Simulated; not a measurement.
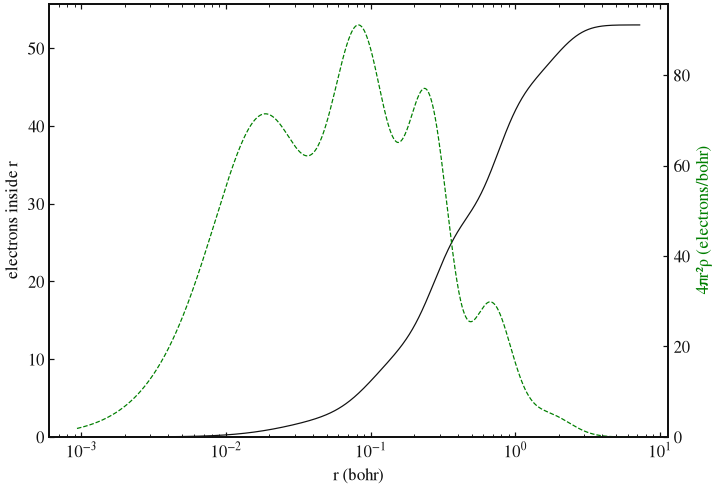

System: Xe⁺ (Z = 54, 53 electrons), configuration [Kr] 4d10 5s2 5p5 (5p1/2: 2, 5p3/2: 3). Method: Dirac Kohn-Sham, PBE, spin-unpolarised, spherical densities, finite nucleus; computed with the in-house radial solver.

The plot shows the number of electrons inside radius r (solid) and the radial density 4πr²ρ (dashed).

Describe it and give its main numbers.

The count levels off at 53 electrons. Half of them lie within 0.404 bohr, 90 % within 1.65 bohr and 99 % within 3.25 bohr. The radial density has minima at 0.0364, 0.155 and 0.494 bohr, where the count stands at 2.0, 11.2 and 29.0; these part the shells that the density resolves.

The run behind this took 0.13 s of wall time on one thread (processor not recorded).
